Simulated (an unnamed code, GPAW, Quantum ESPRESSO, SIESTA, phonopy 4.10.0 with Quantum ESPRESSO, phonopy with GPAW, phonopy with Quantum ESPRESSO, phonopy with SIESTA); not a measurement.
## LiMg (Pm-3m once relaxed): phonons from several programs

Aim: the phonons of LiMg (Pm-3m once relaxed) from the forces of several programs and bases.

Method: DFT LDA, scalar-relativistic, plane waves, JTH PAW pseudopotentials (first level), in Quantum ESPRESSO 7.5.

**1. Starting point**

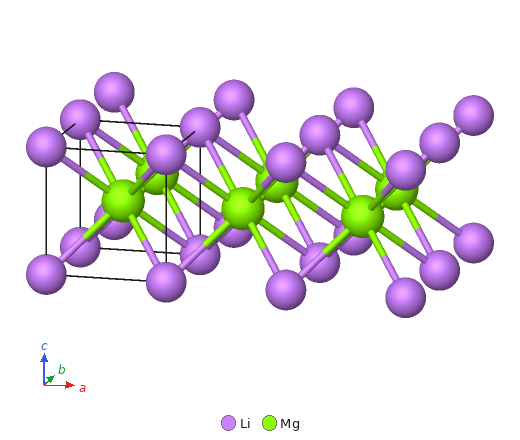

The cell as given, slightly off an axis (lithium purple, magnesium green). 3×2×1 cells are drawn. Some periodic images of atoms are drawn too.

As a file:

```cif
data_structure
_symmetry_space_group_name_H-M 'P4/mmm'
_symmetry_Int_Tables_number 123
_cell_length_a 3.3782
_cell_length_b 3.3782
_cell_length_c 3.5526
_cell_angle_alpha 90.000
_cell_angle_beta 90.000
_cell_angle_gamma 90.000
_cell_volume 40.54
loop_
_atom_site_label
_atom_site_type_symbol
_atom_site_symmetry_multiplicity
_atom_site_Wyckoff_symbol
_atom_site_fract_x
_atom_site_fract_y
_atom_site_fract_z
_atom_site_occupancy
Li1 Li 1 a 0.00000 0.00000 0.00000 1
Mg1 Mg 1 d 0.50000 0.50000 0.50000 1
```

**2. A probe with smearing**

A cheap run with smearing and empty bands tells whether the crystal has a gap, which sets the smearing width and the k meshes later on.

This step: DFT LDA, scalar-relativistic, plane waves, PAW; PAW set soft_1 (unnamed code).

Contents of input.yaml:

```yaml
crystal:
  lattice:
    - [3.378185, 0.0, 0.0]
    - [0.0, 3.378185, 0.0]
    - [0.0, 0.0, 3.55261]
  atoms:
    - { symbol: Li, position: [0.0, 0.0, 0.0] }
    - { symbol: Mg, position: [0.5, 0.5, 0.5] }
kpoints:
  mp_grid: { grid: [6, 6, 6] }
hamiltonian:
  xc: lda
  pseudopotentials: { kind: paw, paw: { folder: soft_1 }, xc_functional: pbe }
scf:
  occupations: { method: gaussian, width: 0.1 }
output:
  forces: true
  stress: true
  eigenvalues: true
```

Command:

```bash
dft run input.yaml --threads 4 --pin off --max-ram 9216MiB --backend cpu --events-out ev --progress --plain --runs-dir out
```

Numbers of over 12 decimals in the logs are rounded to 6 here.

The program printed:

```text
Engine: dft, aarch64-unknown-linux-gnu
Pseudopotentials: kind: paw
Pseudopotential: Li, paw, valence charge 3, recommended cutoff 420 eV (normal), soft_1/Li.paw
Pseudopotential: Mg, paw, valence charge 10, recommended cutoff 420 eV (normal), soft_1/Mg.paw
Functional definition: SPW92
  exchange = slater_x
  correlation = pw_c
Crystal: 2 atoms, lattice volume = 40.543 Å³
Basis set: ecut = 420 eV, 779 PW (Γ)
Bands: 11, of which v1, the nominal top of the filled ones, is band 7 counted from 1 (6 counted from 0)
Symmetry: 16 space group operations
Space group: P4/mmm (ITA 123), of the structure as read, at distance tolerance 3.4e-5 Å
k-points: 40 of 216
Non-local potential: Li, projectors of the file, l = 0: 3, l = 1: 2, l = 2: 1
Non-local potential: Mg, projectors of the file, l = 0: 3, l = 1: 2, l = 2: 1
PAW form: soft (Blöchl's): semilocal exchange-correlation on the pseudo side does not see the compensation charge
[...]
E_ewald      = -748.734342
  E_core_change = 0.150479  (= ΣΔE_core)
  E_smearing   = -0.009950  (= −TS)
  E_closure    = 0.000000  (closes the sum)
  Σ components = -2103.332859   (vs F -2103.332859, Δ=0.00e0)
--- Forces (eV/Å), atoms counted from 1 ---
  atom   1  Li    -0.00000000    -0.00000000     0.00000000
  atom   2  Mg     0.00000000     0.00000000     0.00000000
  max |Σ_I F_I| component: 2.22e-31 eV/Å
--- Stress (GPa, compression-positive) ---
       -2.165602       0.000000       0.000000
        0.000000      -2.165602       0.000000
        0.000000       0.000000      -0.593448
  P = ⅓ Tr σ = -1.6416 GPa (-16.416 kbar)
--- Band table (eV; the first three rows and the last of 40) ---
  k-point 0: bands = [... 3 lower, -39.1390, -39.1352, -2.0297, 7.7046, 8.8721, 8.8721, 9.0987, 9.7112]
  k-point 1: bands = [... 3 lower, -39.1389, -39.1363, -1.7474, 5.3070, 9.1657, 9.1657, 10.0195, 11.7781]
  k-point 2: bands = [... 3 lower, -39.1387, -39.1386, -0.9347, 2.8609, 10.0308, 10.0308, 10.9014, 13.7706]
  k-point 39: bands = [... 3 lower, -39.1465, -39.1383, 5.8053, 5.8053, 5.8266, 6.0008, 6.0008, 6.2581]
[key lines of the parts left out:]
SCF converged after 6 iterations
Free energy (F): -2103.332859 eV
Fermi energy:    3.520099 eV
```

Run time: 0.35 s. Hardware: 4 threads of Arm Neoverse V2, shared host; peak memory 0.26 GiB.

Worked out from the results:

```yaml
pressure: -1.642 GPa
volume_per_atom: 20.27 Å³
gap_on_the_k_mesh: 0 eV
```

No gap opens on this mesh, so smearing is kept; the start stands at -1.6 GPa.

**3. The level's own cell, Quantum ESPRESSO LDA**

A level has its own equilibrium cell, which is sought here; levels that aren't relaxed below take the first one's cell. Plane waves with JTH PAW potentials: the basis doesn't move with the atoms and converges with the cutoff.

This step: DFT LDA, scalar-relativistic, plane waves, JTH PAW pseudopotentials (Quantum ESPRESSO 7.5).

Contents of relax.py:

```python
import os
import numpy as np
from ase.io import read, write
from ase.calculators.espresso import Espresso, EspressoProfile
from ase.constraints import FixSymmetry
from ase.optimize import BFGS
from ase.filters import FrechetCellFilter

def calculator(label):
    return Espresso(profile=EspressoProfile(command='mpirun -n 4 pw.x -nk 4', pseudo_dir=os.path.abspath('pseudo')), directory=label,
                    pseudopotentials={'Li': 'Li.upf', 'Mg': 'Mg.upf'}, kpts=(12, 12, 12),
                    input_data=dict(ecutwfc=68.0, ecutrho=340.0, occupations='smearing', smearing='fd', degauss=0.00735, conv_thr=1e-10,
                                    mixing_beta=0.7, electron_maxstep=200, tprnfor=True, tstress=True))

atoms = read('POSCAR')
atoms.set_constraint(FixSymmetry(atoms, symprec=1e-3))
atoms.calc = calculator('relax')
opt = BFGS(FrechetCellFilter(atoms), trajectory='relax.traj')
if not opt.run(fmax=0.002, steps=80):
    raise RuntimeError('relaxation not converged')
print('cell', atoms.cell.cellpar().round(4), 'volume per atom', round(atoms.get_volume() / len(atoms), 4))
```

Contents of POSCAR:

```
Li Mg
 1.0000000000000000
     3.3781850000000002    0.0000000000000000    0.0000000000000000
     0.0000000000000000    3.3781850000000002    0.0000000000000000
     0.0000000000000000    0.0000000000000000    3.5526100000000000
 Li  Mg 
   1   1
Direct
  0.0000000000000000  0.0000000000000000  0.0000000000000000
  0.5000000000000000  0.5000000000000000  0.5000000000000000
```

Command:

```bash
python relax.py
```

The program printed:

```text
[banners, grids, parts of the stress and lines that vanish by symmetry left out]
[clock times left out]
Step          Energy          fmax
BFGS:    0    -2103.007982        0.236098
BFGS:    1    -2103.009750        0.223553
BFGS:    2    -2103.021994        0.034914
BFGS:    3    -2103.022091        0.032154
[...]
BFGS:    8    -2103.023597        0.004498
BFGS:    9    -2103.023600        0.000331
cell [ 3.3604  3.3604  3.3592 90.     90.     90.    ] volume per atom 18.9664
```

Relaxation path:

| step | energy less that of the first step (eV) | volume (Å³) |
| --- | --- | --- |
| 1 | 0.0000 | 40.54 |
| 2 | -0.0018 | 40.36 |
| 3 | -0.0140 | 37.76 |
| 4 | -0.0141 | 37.94 |
| 5 | -0.0141 | 37.96 |
| 6 | -0.0147 | 38.19 |
| 7 | -0.0152 | 38.23 |
| 8 | -0.0156 | 38.10 |
| 9 | -0.0156 | 37.98 |
| 10 | -0.0156 | 37.93 |

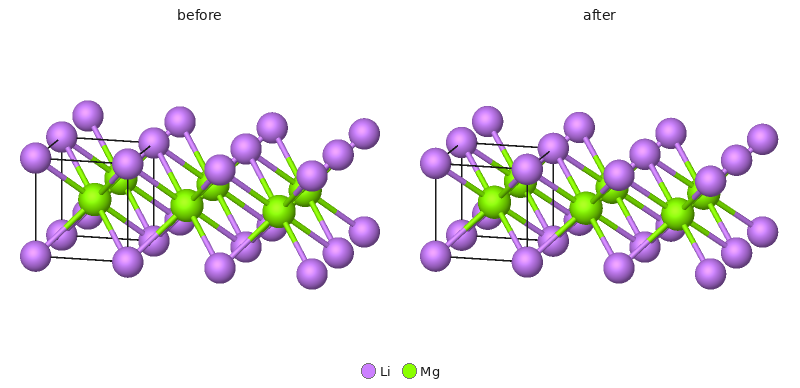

The structure before and after the relaxation, drawn at the same scale.

| conventional cell, symmetrised | before | after | change |
| --- | --- | --- | --- |
| a (Å) | 3.378 | 3.360 | -0.5 % |
| b (Å) | 3.378 | 3.360 | -0.5 % |
| c (Å) | 3.553 | 3.360 | -5.4 % |
| volume (Å³/atom) | 20.27 | 18.97 | -6.4 % |

The relaxed structure:

```xyz
2
Lattice="3.3604 0.0000 0.0000 0.0000 3.3604 0.0000 0.0000 0.0000 3.3592" Properties=species:S:1:pos:R:3 pbc="T T T"
Li    0.0000    0.0000    0.0000
Mg    1.6802    1.6802    1.6796
```

Worked out from the results:

| Property | Result |
| --- | --- |
| volume per atom | 18.97 Å³ |

The cutoff is raised for this step, since the stress converges more slowly than the forces and a low one would shrink the cell.

**4. Displaced cells, Quantum ESPRESSO LDA (own cell)**

Moving one atom of a 2×2×2 supercell by 0.01 Å and reading all forces gives a row of force constants; symmetry keeps the number of cells small.

Contents of forces.py:

```python
import os
import numpy as np
from ase.io import read, write
from ase.calculators.espresso import Espresso, EspressoProfile
from glob import glob

def calculator(label):
    return Espresso(profile=EspressoProfile(command='mpirun -n 4 pw.x -nk 4', pseudo_dir=os.path.abspath('pseudo')), directory=label,
                    pseudopotentials={'Li': 'Li.upf', 'Mg': 'Mg.upf'}, kpts=(5, 5, 5),
                    input_data=dict(ecutwfc=50.0, ecutrho=250.0, occupations='smearing', smearing='fd', degauss=0.00735, conv_thr=1e-10,
                                    mixing_beta=0.7, electron_maxstep=200, tprnfor=True, tstress=False))

forces = []
for name in sorted(glob('POSCAR-*')):
    atoms = read(name, format='vasp')
    atoms.calc = calculator(name.replace('POSCAR', 'disp'))
    forces.append(atoms.get_forces())
    print(name, 'energy', round(atoms.get_potential_energy(), 6), 'eV  largest force', round(float(abs(forces[-1]).max()), 5), 'eV/A', flush=True)
np.save('forces.npy', np.array(forces))
```

Contents of POSCAR:

```
Li Mg
 1.0000000000000000
     3.3599934425926095    0.0000000000000000    0.0000000000000000
     0.0000000000000000    3.3599934425926095    0.0000000000000000
     0.0000000000000000    0.0000000000000000    3.3599934425926099
 Li  Mg 
   1   1
Direct
  0.0000000000000000  0.0000000000000000  0.0000000000000000
  0.5000000000000000  0.5000000000000000  0.5000000000000000
```

Contents of displace.py:

```python
import phonopy
from phonopy.interface.calculator import read_crystal_structure, write_supercells_with_displacements

cell, info = read_crystal_structure('POSCAR', interface_mode='vasp')
ph = phonopy.Phonopy(cell, supercell_matrix=[2, 2, 2], primitive_matrix='P')
ph.generate_displacements(distance=0.01)
write_supercells_with_displacements('vasp', ph.supercell, ph.supercells_with_displacements)
ph.save('phonopy_disp.yaml')
print(len(ph.supercells_with_displacements), 'displaced supercells of', len(ph.supercell), 'atoms')
```

Command:

```bash
python displace.py
python forces.py
```

The program printed:

```text
POSCAR-001 energy -16824.18018 eV  largest force 0.0236 eV/A
POSCAR-002 energy -16824.18017 eV  largest force 0.02549 eV/A
```

The largest force components lie between 0.024 and 0.025 eV/Å. The forces are taken at 50 Ry, well under the cutoff of the relaxation, so they carry a larger basis error.

**5. Force constants by phonopy, Quantum ESPRESSO LDA (own cell)**

Forces over shifts give the constants, symmetry fills in the rest, and the drift of the forces is removed so that the acoustic modes vanish at Γ. Only wavevectors that fit the supercell are exact.

Contents of phonons.py:

```python
import numpy as np
import phonopy

ph = phonopy.load('phonopy_disp.yaml', produce_fc=False, is_nac=False)
f = np.load('forces.npy')
ph.forces = f - f.mean(axis=1, keepdims=True)
ph.produce_force_constants()
ph.symmetrize_force_constants()
ph.run_mesh([2, 2, 2], is_gamma_center=True)
for q, w, x in zip(ph.mesh.qpoints, ph.mesh.weights, ph.mesh.frequencies):
    print('q', np.round(q, 4), 'weight', w, 'THz', np.round(x, 3))
ph.run_mesh([15, 15, 15], is_gamma_center=True)
ph.run_thermal_properties(temperatures=[100, 300], cutoff_frequency=0.05)
for t, F, S, C in zip(*ph.thermal_properties.thermal_properties):
    print(f'T {t:.0f} K  F {F:.3f} kJ/mol  S {S:.3f} J/K/mol  Cv {C:.3f} J/K/mol')
```

Command:

```bash
python phonons.py
```

The program printed:

```text
q [0. 0. 0.] weight 1 THz [0.    0.    0.    9.898 9.898 9.898]
q [-0.5  0.   0. ] weight 3 THz [4.78  4.78  5.105 8.739 9.324 9.324]
q [-0.5 -0.5  0. ] weight 3 THz [ 3.225  3.225  4.918  9.354 10.011 10.011]
q [-0.5 -0.5 -0.5] weight 1 THz [5.545 5.545 5.545 9.289 9.289 9.289]
T 100 K  F 7.735 kJ/mol  S 13.788 J/K/mol  Cv 23.533 J/K/mol
T 300 K  F 0.721 kJ/mol  S 53.073 J/K/mol  Cv 44.634 J/K/mol
```

Numbers from this step:

| Quantity | Value |
| --- | --- |
| share of modes beyond 3i cm⁻¹ on the dense interpolated mesh | 0 |
| mean frequency | 228 cm⁻¹ |
| Debye temperature (second moment) | 457 K |
| logarithmic mean frequency | 206.7 cm⁻¹ |
| lowest frequency on the path | 0 cm⁻¹ |
| highest optical zone-centre mode (no LO-TO term) | 330.2 cm⁻¹ |
| lowest optical zone-centre mode | 330.2 cm⁻¹ |
| lowest mode on the q mesh (acoustic ones at the zone centre apart) | 107.6 cm⁻¹ |
| zero-point energy per atom | 42.41 meV |
| heat capacity at 300 K | 22.32 J/(mol atoms K) |
| vibrational entropy at 300 K | 26.55 J/(mol atoms K) |

No LO-TO term; unit eigenvectors of the mass-weighted matrix. Modes at Γ, with each element's share of the kinetic energy:

| mode | frequency (cm⁻¹) | symmetry | Li % | Mg % |
| --- | --- | --- | --- | --- |
| 1 | 0.0 | T1u | 22 | 78 |
| 2 | 0.0 | T1u | 22 | 78 |
| 3 | 0.0 | T1u | 22 | 78 |
| 4 | 330.2 | T1u | 78 | 22 |
| 5 | 330.2 | T1u | 78 | 22 |
| 6 | 330.2 | T1u | 78 | 22 |

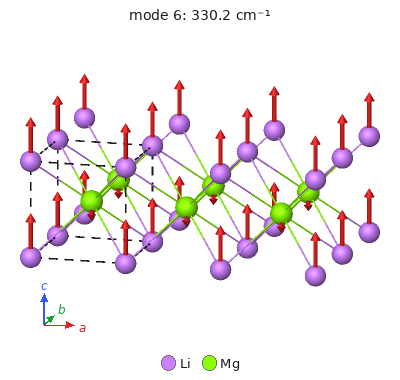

Displacement patterns of mode 6 at Γ; arrows are exaggerated. 3×2×1 cells are drawn. Some periodic images of atoms are drawn too.

Frequencies (cm⁻¹) at each irreducible wavevector; negative means imaginary. Frequencies by wavevector:

| q (fractions) | star | mode 1 | mode 2 | mode 3 | mode 4 | mode 5 | mode 6 |
| --- | --- | --- | --- | --- | --- | --- | --- |
| 0 0 0 | 1 | 0 | 0 | 0 | 330.2 | 330.2 | 330.2 |
| -0.5 0 0 | 3 | 159.4 | 159.4 | 170.3 | 291.5 | 311 | 311 |
| -0.5 -0.5 0 | 3 | 107.6 | 107.6 | 164 | 312 | 333.9 | 333.9 |
| -0.5 -0.5 -0.5 | 1 | 185 | 185 | 185 | 309.8 | 309.8 | 309.8 |

Phonopy, no LO-TO term. The phonon branches at the labelled points (cm⁻¹):

| point | branch 1 | branch 2 | branch 3 | branch 4 | branch 5 | branch 6 |
| --- | --- | --- | --- | --- | --- | --- |
| Γ | 0 | 0 | 0 | 330 | 330 | 330 |
| X | 159 | 159 | 170 | 292 | 311 | 311 |
| M | 108 | 108 | 164 | 312 | 334 | 334 |
| Γ | 0 | 0 | 0 | 330 | 330 | 330 |
| R | 185 | 185 | 185 | 310 | 310 | 310 |
| X | 159 | 159 | 170 | 292 | 311 | 311 |
| jump to R | 185 | 185 | 185 | 310 | 310 | 310 |
| M | 108 | 108 | 164 | 312 | 334 | 334 |

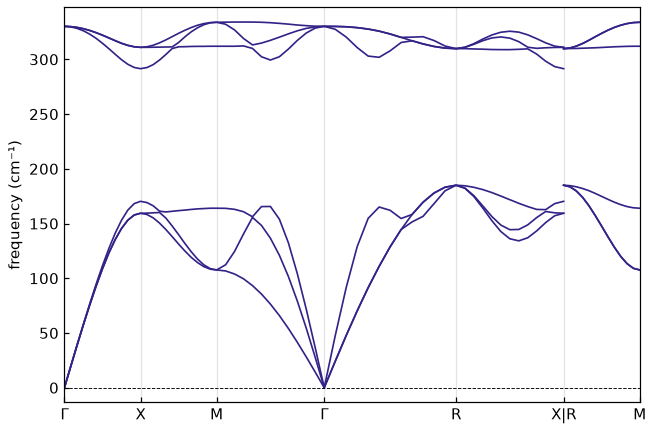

Phonon branches along the path.

The phonon density of states has structure finer than the step of the table below, so its rows give means over 25 cm⁻¹, whole bins alone (the curve runs from -10 to 354 cm⁻¹). Peaks (cm⁻¹: height): Li 312.9: 0.118; Mg 164.1: 0.0752, 328.9: 0.0166.

Phonopy on the run's constants, 17x17x17 mesh, Gaussian sigma 2.6 cm-1. The phonon density of states by wavenumber; means over each step; values in 1/cm⁻¹/cell:

| wavenumber (cm⁻¹) | Li | Mg |
| --- | --- | --- |
| 25 | 1.0e-4 | 3.8e-4 |
| 50 | 4.5e-4 | 0.00169 |
| 75 | 0.00103 | 0.00425 |
| 100 | 0.00245 | 0.0114 |
| 125 | 0.00382 | 0.0225 |
| 150 | 0.00325 | 0.0434 |
| 175 | 3.9e-4 | 0.0247 |
| 200 | 0 | 4.5e-5 |
| 225 | 0 | 0 |
| 250 | 0 | 0 |
| 275 | 5.9e-6 | 0 |
| 300 | 0.0368 | 0.00119 |
| 325 | 0.0713 | 0.0102 |

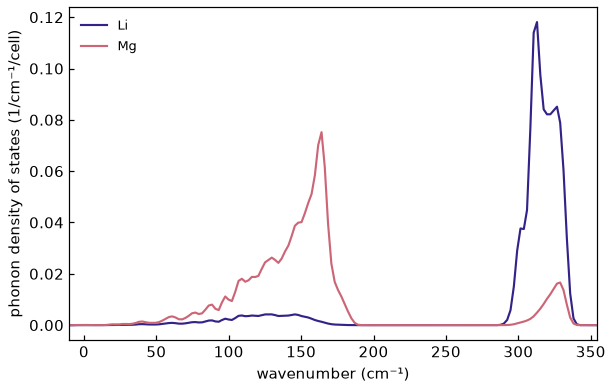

Phonon density of states, plotted against wavenumber.

Harmonic thermodynamic functions per atom, summed by phonopy over a mesh off the zone centre; melting is ignored. Thermodynamic functions:

| T (K) | F_vib (meV/atom) | S (J/mol-atom/K) | C_V (J/mol-atom/K) |
| --- | --- | --- | --- |
| 0 | 42.41 | 0 | 0 |
| 50 | 42.2 | 1.572 | 4.167 |
| 100 | 40.08 | 6.905 | 11.77 |
| 200 | 26.99 | 17.99 | 19.67 |
| 300 | 3.7 | 26.55 | 22.32 |
| 400 | -27.37 | 33.14 | 23.41 |
| 500 | -64.55 | 38.43 | 23.94 |
| 600 | -106.7 | 42.82 | 24.24 |
| 700 | -153.1 | 46.57 | 24.42 |
| 800 | -203.1 | 49.84 | 24.54 |
| 900 | -256.3 | 52.74 | 24.63 |
| 1000 | -312.3 | 55.34 | 24.68 |

The lowest mode on the 2×2×2 mesh, acoustic ones at Γ apart, lies at 108 cm⁻¹.

**6. Relaxing the cell, GPAW LDA**

A level has its own equilibrium cell, which is sought here; levels that aren't relaxed below take the first one's cell. Plane waves don't move with the atoms and converge with the cutoff; the PAW setups add fixed atomic parts.

This step: DFT LDA, scalar-relativistic, plane waves, GPAW PAW setups (GPAW 26.7.0).

Contents of relax.py:

```python
import os
import numpy as np
from ase.io import read, write
from gpaw import GPAW, PW, FermiDirac
from ase.constraints import FixSymmetry
from ase.optimize import BFGS
from ase.filters import FrechetCellFilter

def calculator(label):
    return GPAW(mode=PW(850), xc='LDA', kpts={'size': (12, 12, 12), 'gamma': True}, occupations=FermiDirac(0.1),
                convergence={'forces': 1e-4, 'density': 1e-7}, maxiter=200, txt=label + '.txt')

atoms = read('POSCAR')
atoms.set_constraint(FixSymmetry(atoms, symprec=1e-3))
atoms.calc = calculator('relax')
opt = BFGS(FrechetCellFilter(atoms), trajectory='relax.traj')
if not opt.run(fmax=0.002, steps=80):
    raise RuntimeError('relaxation not converged')
print('cell', atoms.cell.cellpar().round(4), 'volume per atom', round(atoms.get_volume() / len(atoms), 4))
```

POSCAR is that of step 4.

Command:

```bash
mpirun -n 4 gpaw python relax.py
```

The program printed:

```text
[clock times left out]
Step          Energy          fmax
BFGS:    0       -4.093458        0.010422
BFGS:    1       -4.093462        0.009666
BFGS:    2       -4.093490        0.000032
cell [ 3.3634  3.3634  3.3634 90.     90.     90.    ] volume per atom 19.0249
cell [ 3.3634  3.3634  3.3634 90.     90.     90.    ] volume per atom 19.0249
cell [ 3.3634  3.3634  3.3634 90.     90.     90.    ] volume per atom 19.0249
cell [ 3.3634  3.3634  3.3634 90.     90.     90.    ] volume per atom 19.0249
```

The steps of the relaxation:

| step | energy less that of the first step (eV) | volume (Å³) |
| --- | --- | --- |
| 1 | 0.0000 | 37.93 |
| 2 | 0.0000 | 37.94 |
| 3 | 0.0000 | 38.05 |

| conventional cell, symmetrised | before | after | change |
| --- | --- | --- | --- |
| a (Å) | 3.360 | 3.363 | +0.1 % |
| b (Å) | 3.360 | 3.363 | +0.1 % |
| c (Å) | 3.360 | 3.363 | +0.1 % |
| volume (Å³/atom) | 18.97 | 19.02 | +0.3 % |

Final coordinates:

```
Li Mg
1.0
     3.36344    0.00000    0.00000
     0.00000    3.36344    0.00000
     0.00000    0.00000    3.36344
Li Mg
1 1
Direct
  0.00000 0.00000 0.00000
  0.50000 0.50000 0.50000
```

Numbers from this step:

```yaml
volume_per_atom: 19.02 Å³
```

Its volume is 0.3 % above that of the first level. The cutoff is raised for this step, since the stress converges more slowly than the forces and a low one would shrink the cell.

**7. Forces on displaced supercells, GPAW LDA (own cell)**

Contents of forces.py:

```python
import os
import numpy as np
from ase.io import read, write
from gpaw import GPAW, PW, FermiDirac
from glob import glob
from ase.parallel import parprint, world

def calculator(label):
    return GPAW(mode=PW(650), xc='LDA', kpts={'size': (5, 5, 5), 'gamma': True}, occupations=FermiDirac(0.1),
                convergence={'forces': 1e-4, 'density': 1e-7}, maxiter=200, txt=label + '.txt')

forces = []
for name in sorted(glob('POSCAR-*')):
    atoms = read(name, format='vasp')
    atoms.calc = calculator(name.replace('POSCAR', 'disp'))
    forces.append(atoms.get_forces())
    parprint(name, 'energy', round(atoms.get_potential_energy(), 6), 'eV  largest force', round(float(abs(forces[-1]).max()), 5), 'eV/A', flush=True)
if world.rank == 0:
    np.save('forces.npy', np.array(forces))
```

Contents of POSCAR:

```
Li Mg
 1.0000000000000000
     3.3634439999999981    0.0000000000000000    0.0000000000000000
     0.0000000000000000    3.3634439999999981    0.0000000000000000
     0.0000000000000000    0.0000000000000000    3.3634439999999981
 Li  Mg 
   1   1
Direct
  0.0000000000000000  0.0000000000000000  0.0000000000000000
  0.5000000000000000  0.5000000000000000  0.5000000000000000
```

displace.py is that of step 4.

Command:

```bash
python displace.py
mpirun -n 4 gpaw python forces.py
```

The program printed:

```text
POSCAR-001 energy -32.708269 eV  largest force 0.0236 eV/A
POSCAR-002 energy -32.708262 eV  largest force 0.02517 eV/A
```

Numbers from this step:

| Property | Result |
| --- | --- |
| net force left over, by displaced cell | 0, 0 eV/Å |

The largest force components lie between 0.024 and 0.025 eV/Å. The forces are taken at 650 eV, well under the cutoff of the relaxation, so they carry a larger basis error.

(Part 1 of 2 ends here.)

[Host names and launcher messages were left out of these logs when they were recorded.]

[Logs are printed without paths, hosts, clocks, repeated set-up lines and the standing remarks that a program may print on its own settings, such as how far it seeks lower states.]

[Hosts, paths, dates, database ids (printed as entryN), source tags and the programs' standing remarks are cut or masked in the printed files.]
